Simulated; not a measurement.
# GdNi: which magnetic order is lowest

Does GdNi prefer parallel or opposed moments?

Main program and level: unnamed code; PBE with U = 6 eV on Gd f; plane-wave spin-polarised DFT, collinear, PAW, self-consistent single point; PAW set soft_1.

### Step 1. The structure

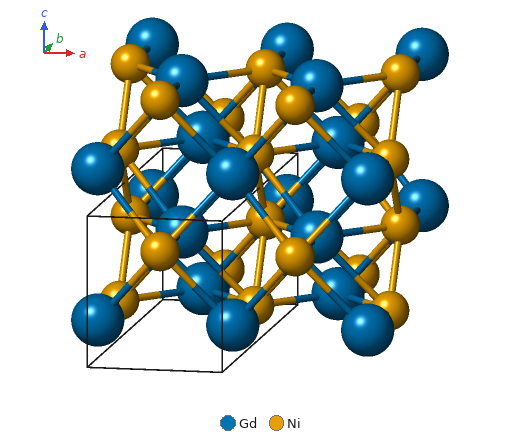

The cell as given, slightly off an axis (gadolinium blue, nickel orange). 2×1×2 cells are drawn. This picture shows the conventional cell, with its axes. Some periodic images of atoms are drawn too.

### Step 2. Order 1, typed as ferro ++++

A self-consistent run from these starting moments shows which magnetic state they lead to.

All moments start parallel, the simplest order.

input.yaml

```yaml
crystal:
  lattice:
    - [1.889, -5.1825, 0.0]
    - [1.889, 5.1825, 0.0]
    - [0.0, 0.0, 4.221]
  atoms:
    - { symbol: Gd, position: [0.86, 0.14, 0.25], spin: 7.0 }
    - { symbol: Gd, position: [0.14, 0.86, 0.75], spin: 7.0 }
    - { symbol: Ni, position: [0.572, 0.428, 0.25], spin: 1.0 }
    - { symbol: Ni, position: [0.428, 0.572, 0.75], spin: 1.0 }
magnetization:
  spin_polarized: true
kpoints:
  mp_grid: { grid: [10, 10, 10] }
hamiltonian:
  xc: pbe
  hubbard:
    sites: [{ species: Gd, l: f, u_eff: 6.0 }]
    projectors: ortho-atomic
  pseudopotentials: { kind: paw, paw: { folder: soft_1 } }
scf:
  occupations: { method: fermi_dirac, width: 0.05 }
  lower_state_search: "off"
checkpoint:
  write: ground.run
  compress: false
  write_wavefunctions: false
  write_every: 100000
```

The run is started by

```bash
dft run input.yaml --threads 4 --pin off --max-ram 8192MiB --backend cpu --events-out ev --progress --plain --runs-dir out
```

Numbers of over 12 decimals in the logs are rounded to 6 here.

Log:

```text
Engine: dft, aarch64-unknown-linux-gnu
Pseudopotentials: kind: paw
Pseudopotential: Gd, paw, valence charge 18, recommended cutoff 420 eV (normal), soft_1/Gd.paw
Pseudopotential: Ni, paw, valence charge 18, recommended cutoff 420 eV (normal), soft_1/Ni.paw
Functional definition: PBE
  parameter kappa = 0.804
  parameter beta = 0.066725
  exchange = pbe_x(kappa = kappa, mu = beta*pi^2/3)
  correlation = pbe_c(beta = beta)
Crystal: 4 atoms, lattice volume = 82.645 Å³
Basis set: ecut = 420 eV, 1637 PW (Γ)
Bands: 53, of which v1, the nominal top of the filled ones, is band 36 counted from 1 (35 counted from 0)
Symmetry: 8 space group operations
Space group: Cmcm (ITA 63), of the structure as read, at distance tolerance 4.4e-5 Å
Magnetic group: BNS 63.457 (UNI 555), of the structure as read, at distance tolerance 4.4e-5 Å
k-points: 186 of 1000
Non-local potential: Gd, projectors of the file, l = 0: 3, l = 1: 2, l = 2: 2, l = 3: 3
Non-local potential: Ni, projectors of the file, l = 0: 3, l = 1: 2, l = 2: 3, l = 3: 1
PAW form: soft (Blöchl's): semilocal exchange-correlation on the pseudo side does not see the compensation charge
PAW one-centre angular grid: Gd, 590 points (default); XC on 64 Gauss nodes
PAW one-centre angular grid: Ni, 590 points (default); XC on 64 Gauss nodes
Initial density: superposition of atomic densities (chi_scale 0.1, normalization cell)
Starting moments: Σ|m| = 16 μB on 4 of 4 sites
Initial wavefunctions: pseudopotential atomic-orbital guess
Functional: x = pbe(κ = 0.804, μ = 0.219515), c = pbe(β = 0.066725)
SCF iter   1: F=—  HF=-30345.008887 eV  |F-HF|=—  |Δ(HF+E_count)|=         —  Δρ=3.09e-1 (↑1.98e-1 ↓3.09e-1)  dr2=3.43e1  dr2_m=4.38e1  M=15.370 μB ∫|m|=15.370 μB  β_m=0.30  ethr=3.10e-3  ⟨swp⟩=6.0  Hψ=68876  notcnv=0  defer=11
preconditioner: auto → Kerker (q_TF=auto, 2.666 Å⁻¹)  [metal: Δε(μ)=0.009 eV  Ē_g=11.584 eV  σ=0.050 eV  W_gap=0.05  n_scr=26 (ndim 8)  ℏωp=29.5 eV  f_vac=0.000  D(μ)=1.97/eV (n_scr^D=12)]
spin=Collinear: Kerker preconditioning applied to the charge; magnetization (m = ρ↑ − ρ↓) channel mixes plain (no charge-response kernel on spin).
SCF iter   2: F=—  HF=-30344.276125 eV  |F-HF|=—  |Δ(HF+E_count)|=   7.33e-1  Δρ=1.90e-1 (↑1.76e-1 ↓1.90e-1)  dr2=4.04e0  dr2_m=2.38e1  M=15.435 μB ∫|m|=15.436 μB  β_m=0.30  ethr=3.10e-3  ⟨swp⟩=4.0  Hψ=48346  notcnv=0  defer=1184
SCF iter   3: F=—  HF=-30345.277726 eV  |F-HF|=—  |Δ(HF+E_count)|=    1.00e0  Δρ=1.46e-1 (↑1.13e-1 ↓1.46e-1)  dr2=4.94e0  dr2_m=1.24e1  M=15.204 μB ∫|m|=15.211 μB  β_m=0.30  ethr=3.10e-3  ⟨swp⟩=3.1  Hψ=39573  notcnv=0  defer=1177
SCF iter   4: F=—  HF=-30345.287211 eV  |F-HF|=—  |Δ(HF+E_count)|=   9.49e-3  Δρ=1.10e-1 (↑1.10e-1 ↓9.17e-2)  dr2=2.23e0  dr2_m=6.88e0  M=15.261 μB ∫|m|=15.305 μB  β_m=0.30  ethr=3.10e-3  ⟨swp⟩=3.5  Hψ=37727  notcnv=0  defer=1177
SCF iter   5: F=—  HF=-30345.579329 eV  |F-HF|=—  |Δ(HF+E_count)|=   2.92e-1  Δρ=7.05e-2 (↑7.05e-2 ↓6.77e-2)  dr2=4.16e-2  dr2_m=3.61e0  M=15.115 μB ∫|m|=15.259 μB  β_m=0.30  ethr=3.09e-3  ⟨swp⟩=2.7  Hψ=30943  notcnv=0  defer=1171
SCF iter   6: F=—  HF=-30345.943411 eV  |F-HF|=—  |Δ(HF+E_count)|=   3.64e-1  Δρ=6.35e-2 (↑6.35e-2 ↓4.48e-2)  dr2=1.66e0  dr2_m=1.92e0  M=15.071 μB ∫|m|=15.325 μB  β_m=0.30  ethr=5.78e-5  ⟨swp⟩=3.5  Hψ=46891  notcnv=0  defer=1166
SCF iter   7: F=—  HF=-30345.913970 eV  |F-HF|=—  |Δ(HF+E_count)|=   2.94e-2  Δρ=3.75e-2 (↑3.54e-2 ↓3.75e-2)  dr2=3.46e-2  dr2_m=9.93e-1  M=14.962 μB ∫|m|=15.240 μB  β_m=0.30  ethr=5.78e-5  ⟨swp⟩=3.4  Hψ=40919  notcnv=0  defer=1166
SCF iter   8: F=—  HF=-30345.984391 eV  |F-HF|=—  |Δ(HF+E_count)|=   7.04e-2  Δρ=2.93e-2 (↑2.49e-2 ↓2.93e-2)  dr2=1.20e-1  dr2_m=5.21e-1  M=14.913 μB ∫|m|=15.229 μB  β_m=0.30  ethr=4.80e-5  ⟨swp⟩=2.1  Hψ=30764  notcnv=0  defer=1153
Mixer restart at iter 8: flushing history
spin-set hold released at iteration 8 (site moments contracting): the magnetisation degrees of freedom join the quasi-Newton model from the next iteration; the mixer history was flushed
SCF iter   9: F=—  HF=-30346.024679 eV  |F-HF|=—  |Δ(HF+E_count)|=   4.03e-2  Δρ=2.02e-2 (↑2.02e-2 ↓1.82e-2)  dr2=4.40e-3  dr2_m=2.79e-1  M=14.876 μB ∫|m|=15.252 μB  β_m=0.61  ethr=4.80e-5  ⟨swp⟩=2.5  Hψ=33971  notcnv=0  defer=1153
SCF iter  10: F=—  HF=-30346.381559 eV  |F-HF|=—  |Δ(HF+E_count)|=   3.57e-1  Δρ=3.93e-2 (↑3.93e-2 ↓3.92e-2)  dr2=3.61e0  dr2_m=7.41e-3  M=14.797 μB ∫|m|=15.135 μB  β_m=0.31  ethr=6.11e-6  ⟨swp⟩=4.2  Hψ=53664  notcnv=0  defer=1163  recentre
SCF iter  11: F=—  HF=-30346.062384 eV  |F-HF|=—  |Δ(HF+E_count)|=   3.19e-1  Δρ=5.64e-3 (↑4.93e-3 ↓5.64e-3)  dr2=1.40e-3  dr2_m=2.10e-2  M=14.787 μB ∫|m|=15.249 μB  β_m=0.68  ethr=6.11e-6  ⟨swp⟩=4.0  Hψ=54068  notcnv=0  defer=1161
SCF iter  12: F=—  HF=-30346.065809 eV  |F-HF|=—  |Δ(HF+E_count)|=   3.42e-3  Δρ=2.25e-3 (↑2.25e-3 ↓2.71e-4)  dr2=3.45e-3  dr2_m=8.54e-4  M=14.739 μB ∫|m|=15.265 μB  β_m=0.84  ethr=1.94e-6  ⟨swp⟩=2.1  Hψ=33701  notcnv=0  defer=1149
SCF iter  13: F=—  HF=-30346.066470 eV  |F-HF|=—  |Δ(HF+E_count)|=   6.62e-4  Δρ=2.12e-3 (↑2.12e-3 ↓1.54e-3)  dr2=8.43e-3  dr2_m=6.56e-5  M=14.724 μB ∫|m|=15.276 μB  β_m=0.75  ethr=1.94e-6  ⟨swp⟩=2.0  Hψ=26329  notcnv=0  defer=1149
SCF iter  14: F=—  HF=-30346.065836 eV  |F-HF|=—  |Δ(HF+E_count)|=   6.34e-4  Δρ=3.93e-4 (↑3.93e-4 ↓3.48e-4)  dr2=3.21e-4  dr2_m=2.40e-6  M=14.727 μB ∫|m|=15.271 μB  β_m=0.73  ethr=1.94e-6  ⟨swp⟩=2.5  Hψ=29619  notcnv=0  defer=1149
SCF iter  15: F=—  HF=-30346.065833 eV  |F-HF|=—  |Δ(HF+E_count)|=   2.94e-6  Δρ=2.42e-4 (↑2.42e-4 ↓2.22e-4)  dr2=1.35e-4  dr2_m=2.62e-7  M=14.727 μB ∫|m|=15.272 μB  β_m=0.87  ethr=4.46e-7  ⟨swp⟩=1.0  Hψ=18555  notcnv=0  defer=1149
SCF iter  16: F=—  HF=-30346.065843 eV  |F-HF|=—  |Δ(HF+E_count)|=   9.82e-6  Δρ=5.28e-5 (↑5.28e-5 ↓1.64e-5)  dr2=3.59e-6  dr2_m=2.82e-7  M=14.727 μB ∫|m|=15.274 μB  β_m=0.93  ethr=1.88e-7  ⟨swp⟩=1.2  Hψ=18689  notcnv=0  defer=1149
SCF iter  17: F=—  HF=-30346.065828 eV  |F-HF|=—  |Δ(HF+E_count)|=   1.52e-5  Δρ=3.02e-5 (↑3.02e-5 ↓1.22e-5)  dr2=1.30e-6  dr2_m=6.51e-8  M=14.727 μB ∫|m|=15.274 μB  β_m=0.97  ethr=4.99e-9  ⟨swp⟩=1.2  Hψ=19273  notcnv=0  defer=1149
SCF iter  18: F=-30346.065828 eV  HF=-30346.065828 eV  |F-HF|=1.19e-8  |Δ(HF+E_count)|=   6.44e-8  Δρ=2.75e-6 (↑2.75e-6 ↓1.16e-6)  dr2=1.04e-8  dr2_m=7.71e-10  M=14.727 μB ∫|m|=15.275 μB  ethr=1.39e-10  ⟨swp⟩=2.1  Hψ=50246  notcnv=0
SCF 1 converged in 18 iterations: F = -30346.065828 eV  dr2 = 1.04e-8
  greatest PAW one-centre occupation: 1.000 electrons in one spin orbital (limit 2), on the Ni atom at site 3 (counted from 0), in its partial waves of l = 1
SCF converged after 18 iterations
Magnetization: 14.7271 μB (43.3636 up, 28.6364 down)
Absolute magnetization: 15.2753 μB (∫|ρ↑−ρ↓|, with the PAW one-centre terms)
Spin contamination: 0.0796 ħ² per cell (⟨S²⟩ above its minimum at these occupations)
Per-site moments (μB) at R_I (Å): [(7.134782, 1.195311), (7.134782, 1.195311), (-0.119433, 1.066290), (-0.119433, 1.066290)]
Free energy (F): -30346.065828 eV
Harris-Foulkes:  -30346.065828 eV  (|F-HF|=1.19e-8)
Internal energy: -30346.040337 eV  (E = F + TS)
E sigma→0 (E₀):  -30346.053082 eV
Entropy (-TS):   -0.025491 eV (-6.373 meV/atom)
Fermi energy:    14.474078 eV
--- Per-component energies (eV) ---
  E_band       = -721.866667
  E_kinetic    = 1400.077735
  E_local      = -11331.879682  (includes V_loc(G=0)·N_el)
  E_nonlocal   = 661.735825
  E_hartree    = 5485.308462
  E_xc         = -659.366682
  E_vxc        = -726.744108  (∫ρ·V_xc dr)
  E_hubbard    = 0.194703  (on-site DFT+U / exact-exchange correction)
  E_vhub       = -41.724826  (the Hubbard potential's part of the band-sum identity)
  E_paw        = -16333.857832  (= ΣΔE_a)
  E_vpaw       = -1653.960012  (= ΣTr[D̂ρ^β])
  E_aug_tail   = 0.001789  (compensation charges beyond the density's cutoff)
  E_ewald      = -9568.254655
  E_smearing   = -0.025491  (= −TS)
  E_closure    = 0.000000  (closes the sum)
  Σ components = -30346.065828   (vs F -30346.065828, Δ=0.00e0)
Occupation matrices written to <dir>
```

The job ended after 50 s (4 threads of Arm Neoverse V1, shared host; peak memory 1.5 GiB).

The column dr2 measures how far the density is from self-consistency, as an energy; F and HF (Harris–Foulkes) agree once it is small.

Site moment by atom:

```tsv
atom	site moment (μB)
Gd1	7.13
Gd2	7.13
Ni3	-0.12
Ni4	-0.12
```

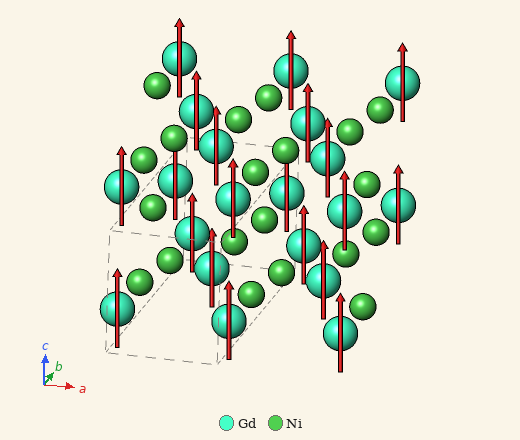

Site moment as arrows, the longest 7.13 μB. Up and down stand for the sign. Arrows give size and sign along the axis of quantisation, drawn up and down the page. 2×1×2 conventional cells are drawn. Some periodic images of atoms are drawn too.

The run ends ferromagnetic, with moments up to 7.13 μB; some typed moments fell under 0.15 μB.

### Step 3. Start 2: antiferro +−+−

Now an order with opposed moments, at the same cutoff and smearing.

input.yaml, the sections that differ from step 2:

```yaml
crystal:
  lattice:
    - [1.889, -5.1825, 0.0]
    - [1.889, 5.1825, 0.0]
    - [0.0, 0.0, 4.221]
  atoms:
    - { symbol: Gd, position: [0.86, 0.14, 0.25], spin: 7.0 }
    - { symbol: Gd, position: [0.14, 0.86, 0.75], spin: -7.0 }
    - { symbol: Ni, position: [0.572, 0.428, 0.25], spin: 1.0 }
    - { symbol: Ni, position: [0.428, 0.572, 0.75], spin: -1.0 }
output:
  write_density: true
  write_potential: true
  elf: true
  volumetric_format: npy
# magnetization, kpoints, hamiltonian, scf, checkpoint: as in step 2
```

Log:

```text
[...]
Crystal: 4 atoms, lattice volume = 82.645 Å³
Basis set: ecut = 420 eV, 1637 PW (Γ)
Bands: 53, of which v1, the nominal top of the filled ones, is band 36 counted from 1 (35 counted from 0)
Symmetry: 4 space group operations
[...]
k-points: 186 of 1000 (time reversal used)
[...]
Starting moments: Σ|m| = 16 μB on 4 of 4 sites
Starting magnetic order: antiferromagnet; an inversion exchanges its spin sublattices: spin-degenerate at every k-point
[...]
SCF iter   1: F=—  HF=-30345.221741 eV  |F-HF|=—  |Δ(HF+E_count)|=         —  Δρ=2.57e-1 (↑2.57e-1 ↓2.57e-1)  dr2=3.37e1  dr2_m=4.32e1  M=-0.000 μB ∫|m|=14.864 μB  β_m=0.30  ethr=3.10e-3  ⟨swp⟩=5.6  Hψ=67237  notcnv=0  defer=930
[...]
SCF iter  20: F=-30346.026882 eV  HF=-30346.026882 eV  |F-HF|=3.44e-9  |Δ(HF+E_count)|=   8.11e-9  Δρ=2.34e-6 (↑2.34e-6 ↓1.63e-6)  dr2=6.96e-9  dr2_m=9.80e-10  M=-0.000 μB ∫|m|=14.582 μB  ethr=1.39e-10  ⟨swp⟩=11.7  Hψ=71067  notcnv=0
SCF 1 converged in 20 iterations: F = -30346.026882 eV  dr2 = 6.96e-9
[...]
SCF converged after 20 iterations
Magnetization: -0.0000 μB (36.0000 up, 36.0000 down)
Absolute magnetization: 14.5848 μB (∫|ρ↑−ρ↓|, with the PAW one-centre terms)
[...]
Per-site moments (μB) at R_I (Å): [(7.075160, 1.195311), (-7.075163, 1.195311), (0.013267, 1.066290), (-0.013258, 1.066290)]
Free energy (F): -30346.026882 eV
[...]
Internal energy: -30346.001047 eV  (E = F + TS)
E sigma→0 (E₀):  -30346.013965 eV
Entropy (-TS):   -0.025836 eV (-6.459 meV/atom)
Fermi energy:    14.459810 eV
[...]
--- Band table (eV; the first three rows and the last of 372) ---
  k-point 0 ↑: bands = [... 32 lower, 13.1783, 13.2709, 13.3854, 15.3873, 15.5847, 15.6597, 16.4464, 16.5844, ... 13 higher]
  k-point 1 ↑: bands = [... 32 lower, 13.1597, 13.2795, 13.4172, 15.2340, 15.5898, 15.6553, 16.2609, 16.5009, ... 13 higher]
  k-point 2 ↑: bands = [... 32 lower, 13.2883, 13.3585, 13.4624, 14.7908, 15.5047, 15.6958, 15.8468, 16.2841, ... 13 higher]
  k-point 185 ↓: bands = [... 32 lower, 12.8820, 13.1483, 13.2057, 14.1571, 14.1902, 16.2890, 16.3192, 16.7436, ... 13 higher]
Occupation matrices written to <dir>
```

Run time: 1.7 min. Hardware: 4 threads; peak memory 1.6 GiB.

Site moment by atom:

```tsv
atom	site moment (μB)
Gd1	7.08
Gd2	-7.08
Ni3	0.01
Ni4	-0.01
```

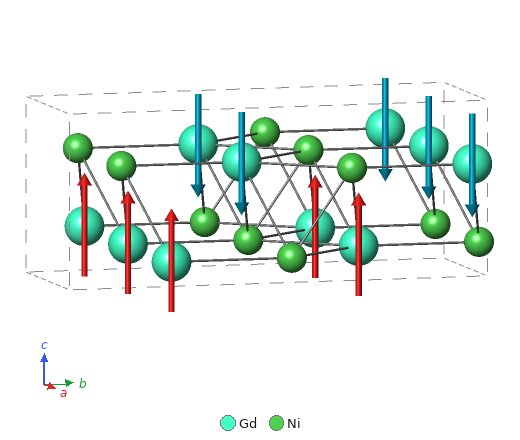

Site moment as arrows, the longest 7.08 μB. Up and down stand for the sign. Arrows give size and sign along the axis of quantisation, drawn up and down the page. The two directions have two colours. 2×1×1 conventional cells are drawn. Some periodic images of atoms are drawn too.

The run ends antiferromagnetic, with moments up to 7.08 μB; some typed moments fell under 0.15 μB, 9.74 meV an atom above the first run in free energy.

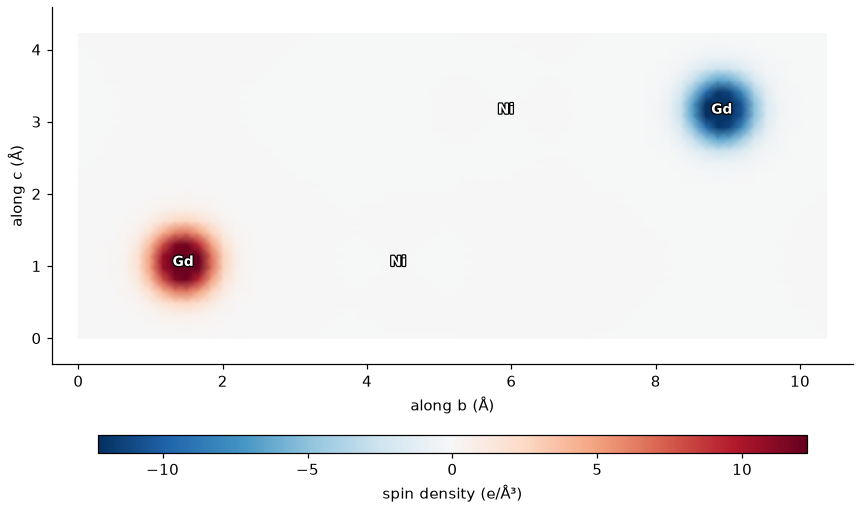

Spin density in the bc plane of the conventional cell at fractional x = 0.000, with atoms of Gd and Ni within 0.2 Å of it.

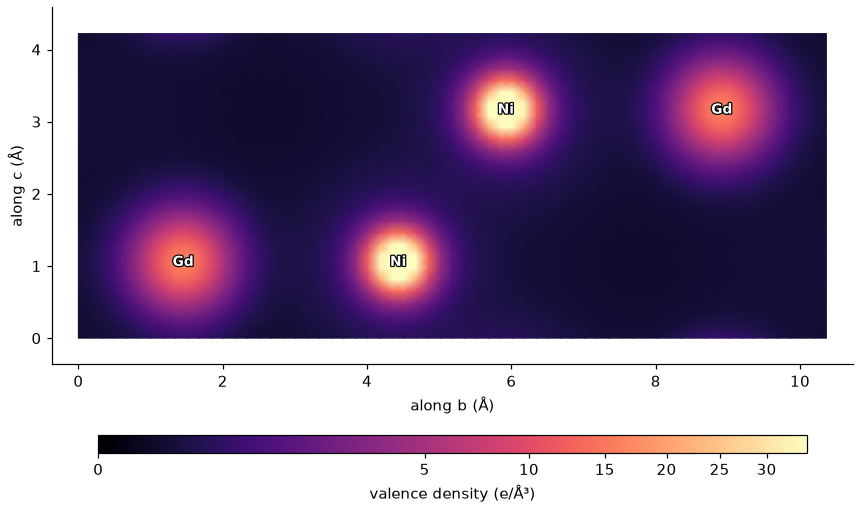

Valence density in the bc plane of the conventional cell at fractional x = 0.000, with atoms of Gd and Ni within 0.2 Å of it. It is the smooth field of the valence electrons, not physical close to the nuclei. The colour scale is stretched toward low values.

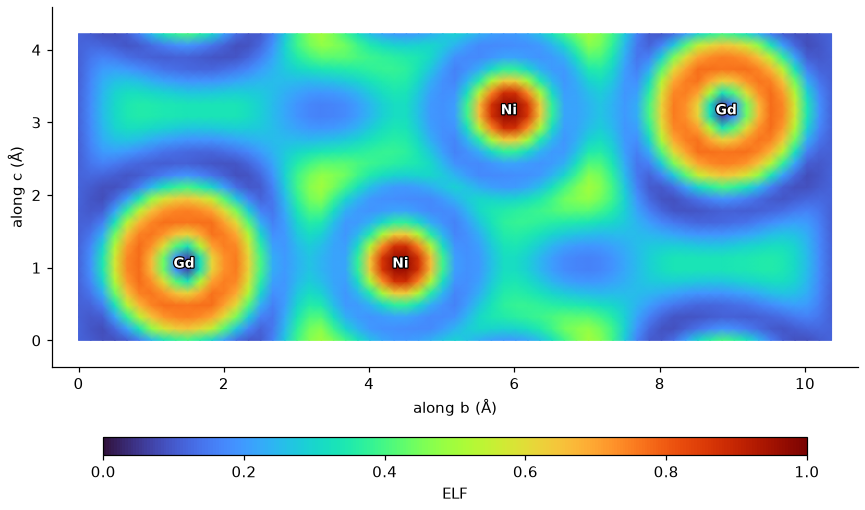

ELF in the bc plane of the conventional cell at fractional x = 0.000, with atoms of Gd and Ni within 0.2 Å of it. It is the smooth field of the valence electrons, not physical close to the nuclei.

### Step 4. Start 3: antiferro q=(0,0,1/2) +−+−+−−+

Wavevectors q are in fractions of the reciprocal vectors of the first cell as typed.

This order needs a doubled cell of 8 atoms.

input.yaml, the sections that differ from step 3:

```yaml
crystal:
  lattice:
    - [1.889, -5.1825, 0.0]
    - [1.889, 5.1825, 0.0]
    - [0.0, 0.0, 8.442]
  atoms:
    - { symbol: Gd, position: [0.86, 0.14, 0.125], spin: 7.0 }
    - { symbol: Gd, position: [0.86, 0.14, 0.625], spin: -7.0 }
    - { symbol: Gd, position: [0.14, 0.86, 0.375], spin: 7.0 }
    - { symbol: Gd, position: [0.14, 0.86, 0.875], spin: -7.0 }
    - { symbol: Ni, position: [0.572, 0.428, 0.125], spin: 1.0 }
    - { symbol: Ni, position: [0.572, 0.428, 0.625], spin: -1.0 }
    - { symbol: Ni, position: [0.428, 0.572, 0.375], spin: -1.0 }
    - { symbol: Ni, position: [0.428, 0.572, 0.875], spin: 1.0 }
kpoints:
  mp_grid: { grid: [10, 10, 5] }
# magnetization, hamiltonian, scf, checkpoint: as in step 3
# output: removed
```

Log:

```text
[...]
Crystal: 8 atoms, lattice volume = 165.290 Å³
Basis set: ecut = 420 eV, 3247 PW (Γ)
Bands: 106, of which v1, the nominal top of the filled ones, is band 72 counted from 1 (71 counted from 0)
Symmetry: 2 space group operations
[...]
k-points: 141 of 500 (time reversal used)
[...]
Starting moments: Σ|m| = 32 μB on 8 of 8 sites
[...]
Per-site moments (μB) at R_I (Å): [(7.088146, 1.195311), (-7.088146, 1.195311), (7.088149, 1.195311), (-7.088149, 1.195311), (-0.039962, 1.066290), (0.039962, 1.066290), (-0.039978, 1.066290), (0.039978, 1.066290)]
Free energy (F): -60692.071734 eV
[...]
Internal energy: -60692.020287 eV  (E = F + TS)
E sigma→0 (E₀):  -60692.046010 eV
Entropy (-TS):   -0.051447 eV (-6.431 meV/atom)
Fermi energy:    14.473627 eV
[...]
Occupation matrices written to <dir>
[key lines of the parts left out:]
SCF converged after 19 iterations
Magnetization: 0.0000 μB (72.0000 up, 72.0000 down)
```

Run time: 2.5 min. Hardware: 4 threads; peak memory 3.5 GiB.

Site moment by atom:

```tsv
atom	site moment (μB)
Gd1	7.09
Gd2	-7.09
Gd3	7.09
Gd4	-7.09
Ni5	-0.04
Ni6	0.04
Ni7	-0.04
Ni8	0.04
```

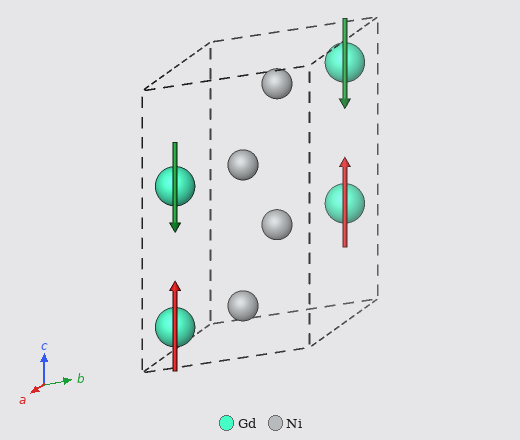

Site moment as arrows, the longest 7.09 μB. Up and down stand for the sign. Arrows give size and sign along the axis of quantisation, drawn up and down the page. The two directions have two colours.

The run ends antiferromagnetic, with moments up to 7.09 μB; some typed moments fell under 0.15 μB, 7.49 meV an atom above the first run in free energy.

(Part 1 of 2 ends here.)

[Logs and program files are shortened in this print: banners, set-up blocks, solver, clock and traceback lines can be left out without a mark of their own.]

[Logs are printed without paths, hosts, clocks, repeated set-up lines and the standing remarks that a program may print on its own settings, such as how far it seeks lower states.]

[Hosts, paths, dates, database ids (printed as entryN), source tags and the programs' standing remarks are cut or masked in the printed files.]

[Where a cell is said to come from a database of computed structures, the database is the Materials Project.]
